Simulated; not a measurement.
# Ionisation of Ge: one atom, several choices of relativity

How much does the choice of relativity matter for taking an electron from Ge? Both Ge ([Ar] 3d10 4s2 4p2) and Ge⁺ ([Ar] 3d10 4s2 4p1) are run for each choice.

Method: Kohn-Sham, BLYP, spin-unpolarised, spherical densities. Code: a radial shooting solver on a logarithmic mesh, Libxc functionals.

## Step 1: The system

- element: germanium (Z = 32)
- charge: 0
- electrons: 32
- configuration: [Ar] 3d10 4s2 4p2
- ion: Ge⁺, [Ar] 3d10 4s2 4p1
- choices: non-relativistic; scalar-relativistic; Dirac, 2j+1 shares; Dirac, low j first; scalar-relativistic, finite nucleus; Dirac, 2j+1 shares, finite nucleus; Dirac, c × 100; Dirac, c × 1.5; Dirac, c × 0.75

## Step 2: non-relativistic: Ge

Settings of this run:

```text
Z 32
configuration [Ar] 3d10 4s2 4p2 5s0 4d0
relativity non-relativistic
functional b88,lyp
spin unpolarised
nucleus point
```

Run with:

```sh
python run_ks.py task.json out
```

All runs below come from this command, one after another.

## Step 3: non-relativistic: Ge⁺

Settings of this run:

```text
Z 32
configuration [Ar] 3d10 4s2 4p1
relativity non-relativistic
functional b88,lyp
spin unpolarised
nucleus point
```

## Step 4: scalar-relativistic: Ge

Settings of this run:

```text
Z 32
configuration [Ar] 3d10 4s2 4p2 5s0 4d0
relativity scalar-relativistic
functional b88,lyp
spin unpolarised
nucleus point
c 137.035999084
```

## Step 5: scalar-relativistic: Ge⁺

Settings of this run:

```text
Z 32
configuration [Ar] 3d10 4s2 4p1
relativity scalar-relativistic
functional b88,lyp
spin unpolarised
nucleus point
c 137.035999084
```

## Step 6: Dirac, 2j+1 shares: Ge

Settings of this run:

```text
Z 32
configuration [Ar] 3d10 4s2 4p2 5s0 4d0
relativity Dirac
functional b88,lyp
spin unpolarised
j_filling average
nucleus point
c 137.035999084
```

## Step 7: Dirac, 2j+1 shares: Ge⁺

Settings of this run:

```text
Z 32
configuration [Ar] 3d10 4s2 4p1
relativity Dirac
functional b88,lyp
spin unpolarised
j_filling average
nucleus point
c 137.035999084
```

## Step 8: Dirac, low j first: Ge

Settings of this run:

```text
Z 32
configuration [Ar] 3d10 4s2 4p2 5s0 4d0
relativity Dirac
functional b88,lyp
spin unpolarised
j_filling energy
nucleus point
c 137.035999084
```

## Step 9: Dirac, low j first: Ge⁺

Settings of this run:

```text
Z 32
configuration [Ar] 3d10 4s2 4p1
relativity Dirac
functional b88,lyp
spin unpolarised
j_filling energy
nucleus point
c 137.035999084
```

## Step 10: scalar-relativistic, finite nucleus: Ge

Settings of this run:

```text
Z 32
configuration [Ar] 3d10 4s2 4p2 5s0 4d0
relativity scalar-relativistic
functional b88,lyp
spin unpolarised
nucleus finite rms 4.0742 fm
c 137.035999084
```

## Step 11: scalar-relativistic, finite nucleus: Ge⁺

Settings of this run:

```text
Z 32
configuration [Ar] 3d10 4s2 4p1
relativity scalar-relativistic
functional b88,lyp
spin unpolarised
nucleus finite rms 4.0742 fm
c 137.035999084
```

## Step 12: Dirac, 2j+1 shares, finite nucleus: Ge

Settings of this run:

```text
Z 32
configuration [Ar] 3d10 4s2 4p2 5s0 4d0
relativity Dirac
functional b88,lyp
spin unpolarised
j_filling average
nucleus finite rms 4.0742 fm
c 137.035999084
```

## Step 13: Dirac, 2j+1 shares, finite nucleus: Ge⁺

Input: that of step 12 with these lines changed.

```diff
@@ -1,3 +1,3 @@
 Z 32
-configuration [Ar] 3d10 4s2 4p2 5s0 4d0
+configuration [Ar] 3d10 4s2 4p1
 relativity Dirac
```

## Step 14: Dirac, c × 100: Ge

Settings of this run:

```text
Z 32
configuration [Ar] 3d10 4s2 4p2 5s0 4d0
relativity Dirac
functional b88,lyp
spin unpolarised
j_filling average
nucleus point
c 13703.59991
```

## Step 15: Dirac, c × 100: Ge⁺

Settings of this run:

```text
Z 32
configuration [Ar] 3d10 4s2 4p1
relativity Dirac
functional b88,lyp
spin unpolarised
j_filling average
nucleus point
c 13703.59991
```

## Step 16: Dirac, c × 1.5: Ge

Settings of this run:

```text
Z 32
configuration [Ar] 3d10 4s2 4p2 5s0 4d0
relativity Dirac
functional b88,lyp
spin unpolarised
j_filling average
nucleus point
c 205.554
```

## Step 17: Dirac, c × 1.5: Ge⁺

Settings of this run:

```text
Z 32
configuration [Ar] 3d10 4s2 4p1
relativity Dirac
functional b88,lyp
spin unpolarised
j_filling average
nucleus point
c 205.554
```

## Step 18: Dirac, c × 0.75: Ge

Settings of this run:

```text
Z 32
configuration [Ar] 3d10 4s2 4p2 5s0 4d0
relativity Dirac
functional b88,lyp
spin unpolarised
j_filling average
nucleus point
c 102.777
```

## Step 19: Dirac, c × 0.75: Ge⁺

Settings of this run:

```text
Z 32
configuration [Ar] 3d10 4s2 4p1
relativity Dirac
functional b88,lyp
spin unpolarised
j_filling average
nucleus point
c 102.777
```

What does the calculation give? Wanted: for each run, relativity; E(Ge); Δ-SCF; −ε(HOMO); <r> HOMO; error.

The runs gave:

| relativity | E(Ge) (hartree) | Δ-SCF (eV) | −ε(HOMO) (eV) | <r> HOMO (bohr) | error (eV) | time, both runs |
| --- | --- | --- | --- | --- | --- | --- |
| non-relativistic | -2077.02483 | 7.390 | 3.820 | 2.917 | -0.51 | 0.17 s |
| scalar-relativistic | -2099.23530 | 7.364 | 3.790 | 2.915 | -0.54 | 0.2 s |
| Dirac, 2j+1 shares | -2099.33486 | 7.366 | 3.728 | 2.936 | -0.53 | 0.25 s |
| Dirac, low j first | -2099.34408 | 7.453 | 3.843 | 2.885 | -0.45 | 0.25 s |
| scalar-relativistic, finite nucleus | -2099.22249 | 7.364 | 3.790 | 2.915 | -0.54 | 0.23 s |
| Dirac, 2j+1 shares, finite nucleus | -2099.32205 | 7.366 | 3.728 | 2.936 | -0.53 | 0.25 s |
| Dirac, c × 100 | -2077.02700 | 7.390 | 3.820 | 2.917 | -0.51 | 0.24 s |
| Dirac, c × 1.5 | -2086.79205 | 7.379 | 3.779 | 2.925 | -0.52 | 0.28 s |
| Dirac, c × 0.75 | -2117.55844 | 7.349 | 3.655 | 2.951 | -0.55 | 0.29 s |

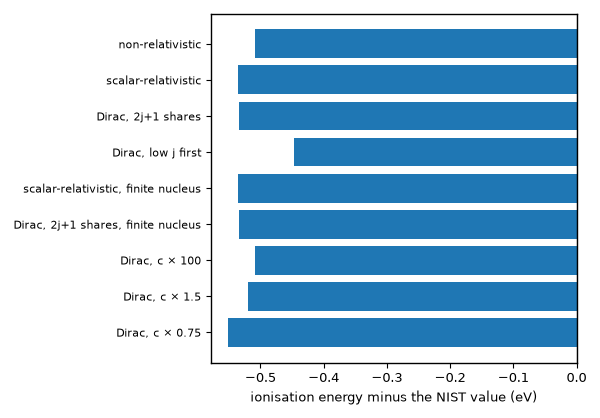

Each choice against the tabulated value.

The NIST Atomic Spectra Database lists 7.899 eV (measured). The smallest miss is that of Dirac, low j first (-0.45 eV), the largest that of scalar-relativistic (-0.54 eV). Runs with a scaled speed of light are not ranked. The ionisation energies span 0.10 eV, the total energies of Ge 1103 eV (scaled speeds of light included): most of the change in the total cancels in the difference. From the non-relativistic level to Dirac, 2j+1 shares, finite nucleus the 1s level goes from -10805.8 to -10960.6 eV and the ionisation energy moves by -0.02 eV. Levels marked c × scale the speed of light and are no model of nature. Spin polarisation and multiplet splitting of open shells are left out at every level.

**Sources of the measured values.**

From NIST Atomic Spectra Database: ionisation energy of Ge 7.89944 eV.

Time and hardware: 18 timed runs behind this took 0.08 to 0.15 s of wall time each (median 0.12 s), on one thread of Intel Xeon Platinum 8375C. The hosts were shared with other jobs.
